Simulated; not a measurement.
# Li2S, Li15S8 defect cell, Li17S8 defect cell: relaxing cell and atoms, single point and relaxing the atoms, part 2 of 3

The task, for Li2S, Li15S8 defect cell, Li17S8 defect cell: 5 runs in a chain (relaxing cell and atoms, single point and relaxing the atoms).

DFT LDA, scalar-relativistic, plane waves, PAW.

## (4) Relaxing the atoms: Li15S8 defect cell, charge -1

The COD entry's cell or inner coordinates are ideal or old and differ from later refinements, so a difference from it is no clean test against experiment.

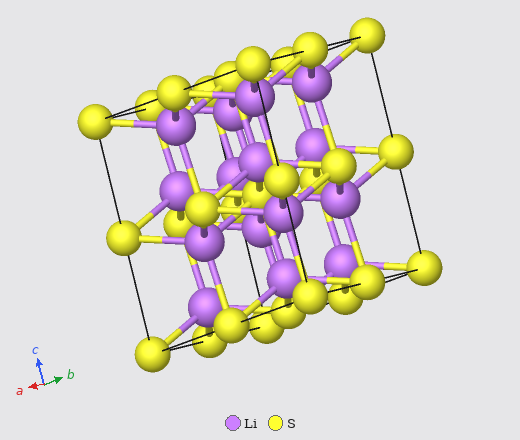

The structure of this step (lithium purple, sulfur yellow).

It takes the final geometry of step 3: 1 atom is removed.

Input file input.yaml:

```yaml
crystal:
  lattice:
    - [0.0, 5.5668785747, 5.5668785747]
    - [5.5668785747, 0.0, 5.5668785747]
    - [5.5668785747, 5.5668785747, 0.0]
  atoms:
    - { symbol: Li, position: [0.125, 0.125, 0.625] }
    - { symbol: Li, position: [0.125, 0.625, 0.125] }
    - { symbol: Li, position: [0.125, 0.625, 0.625] }
    - { symbol: Li, position: [0.625, 0.125, 0.125] }
    - { symbol: Li, position: [0.625, 0.125, 0.625] }
    - { symbol: Li, position: [0.625, 0.625, 0.125] }
    - { symbol: Li, position: [0.625, 0.625, 0.625] }
    - { symbol: Li, position: [0.375, 0.375, 0.375] }
    - { symbol: Li, position: [0.375, 0.375, 0.875] }
    - { symbol: Li, position: [0.375, 0.875, 0.375] }
    - { symbol: Li, position: [0.375, 0.875, 0.875] }
    - { symbol: Li, position: [0.875, 0.375, 0.375] }
    - { symbol: Li, position: [0.875, 0.375, 0.875] }
    - { symbol: Li, position: [0.875, 0.875, 0.375] }
    - { symbol: Li, position: [0.875, 0.875, 0.875] }
    - { symbol: S, position: [0.5, 0.0, 0.0] }
    - { symbol: S, position: [0.5, 0.0, 0.5] }
    - { symbol: S, position: [0.5, 0.5, 0.0] }
    - { symbol: S, position: [0.5, 0.5, 0.5] }
    - { symbol: S, position: [0.0, 0.0, 0.0] }
    - { symbol: S, position: [0.0, 0.0, 0.5] }
    - { symbol: S, position: [0.0, 0.5, 0.0] }
    - { symbol: S, position: [0.0, 0.5, 0.5] }
total_charge: -1
scf:
  occupations: { method: gaussian, width: 0.02 }
output:
  forces: true
  stress: false
  eigenvalues: true
hamiltonian:
  xc: lda
kpoints:
  mp_grid: { grid: [2, 2, 2] }
relax:
  f_tol: 0.02
  adjacent_minimum: "off"
```

Launch:

```sh
$ dft run input.yaml --threads 4 --pin off --max-ram 12288MiB --backend cpu --events-out ev --progress --plain --runs-dir out
```

Output, cut to the lines that bear on the results:

```text
Warning: RAYON_NUM_THREADS=4 ignored (pool sized by the plan → 4); use --threads N
[...]
Pseudopotentials: kind: paw
Pseudopotential: Li, paw, valence charge 3, recommended cutoff 420 eV (normal), Li.paw
Pseudopotential: S, paw, valence charge 6, recommended cutoff 420 eV (normal), S.paw
Functional definition: SPW92
[...]
Crystal: 23 atoms, lattice volume = 345.037 Å³
Basis set: ecut = 420 eV, 6735 PW (Γ)
[...]
    - { symbol: S, position: [0.49990575819593436, 0.49990575819593436, 0.00028272541219692693] }
    - { symbol: S, position: [0.49990575819593436, 0.49990575819593436, 0.49990575819593436] }
    - { symbol: S, position: [-0.0033431875348475374, -0.0033431875348475374, -0.0033431875348475383] }
    - { symbol: S, position: [-0.0033431875348475374, -0.0033431875348475374, 0.5100295626045427] }
    - { symbol: S, position: [-0.003343187534847525, 0.5100295626045427, -0.003343187534847525] }
    - { symbol: S, position: [0.00028272541219692693, 0.49990575819593436, 0.49990575819593436] }
```

It took 6.1 s on 4 threads of Intel Xeon Platinum 8259CL at 2.50GHz (Skylake/Cascade Lake), shared host; peak memory 0.72 GiB.

Step by step:

| step | energy from step 1 (eV/cell) | largest force component (eV/Å) |
| --- | --- | --- |
| 1 | 0.0000 | 0.4687 |
| 2 | -0.2422 | 0.1620 |
| 3 | -0.2689 | 0.0343 |
| 4 | -0.2706 | 0.0065 |

Step 1 is the start.

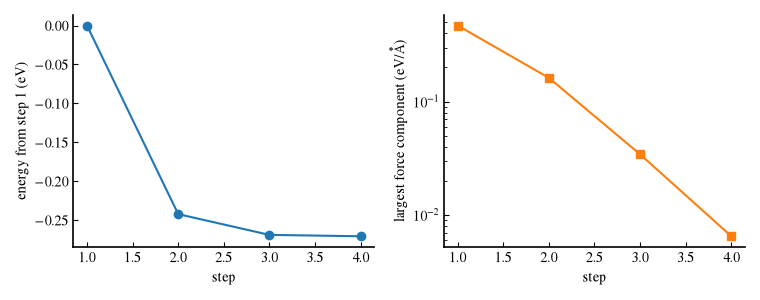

Energy and largest force along the relaxation.

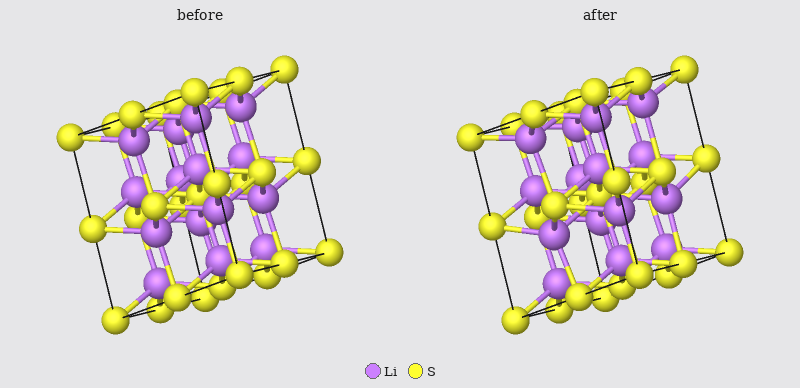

The structure before (left) and after (right) the relaxation, drawn at the same scale.

## (5) Relaxing the atoms

It takes the final geometry of step 3: 1 atom is removed; 1 atom is set at new places.

input.yaml, as its differences from that of step 4:

```diff
@@ -14,3 +14,3 @@
     - { symbol: Li, position: [0.375, 0.375, 0.375] }
-    - { symbol: Li, position: [0.375, 0.375, 0.875] }
+    - { symbol: Li, position: [0.25, 0.25, 1.0] }
     - { symbol: Li, position: [0.375, 0.875, 0.375] }
@@ -43 +43,2 @@
   adjacent_minimum: "off"
+  escape_saddle: false
```

Launch:

```sh
$ dft run input.yaml --threads 4 --pin off --max-ram 12288MiB --backend cpu --events-out ev --progress --plain --runs-dir out
```

Output, cut to the lines that bear on the results:

```text
Warning: RAYON_NUM_THREADS=4 ignored (pool sized by the plan → 4); use --threads N
[...]
Pseudopotentials: kind: paw
Pseudopotential: Li, paw, valence charge 3, recommended cutoff 420 eV (normal), Li.paw
Pseudopotential: S, paw, valence charge 6, recommended cutoff 420 eV (normal), S.paw
Functional definition: SPW92
[...]
Crystal: 23 atoms, lattice volume = 345.037 Å³
Basis set: ecut = 420 eV, 6735 PW (Γ)
[...]
    - { symbol: S, position: [0.49601655612759415, 0.49601655612759415, 0.00675889552978165] }
    - { symbol: S, position: [0.49601655612759415, 0.49601655612759415, 0.5012079922150303] }
    - { symbol: S, position: [0.003983443872405857, 0.003983443872405857, -0.006758895529781631] }
    - { symbol: S, position: [0.003983443872405857, 0.003983443872405857, 0.49879200778496996] }
    - { symbol: S, position: [-0.025817951567064623, 0.5258179515670647, 5.551115123125783e-17] }
    - { symbol: S, position: [-0.0033115576689536352, 0.5033115576689536, 0.5000000000000001] }
```

It took 11 s on 4 threads of Intel Xeon Platinum 8259CL at 2.50GHz (Skylake/Cascade Lake), shared host; peak memory 0.92 GiB.

Relaxation path:

| step | E - E(step 1) (eV/cell) | largest force component (eV/Å) |
| --- | --- | --- |
| 1 | 0.0000 | 1.7197 |
| 2 | -0.4265 | 0.8471 |
| 3 | -0.5669 | 0.0526 |
| 4 | -0.5678 | 0.0298 |
| 5 | -0.5685 | 0.0009 |

Step 1 is the start.

(Part 2 of 3 ends here.)
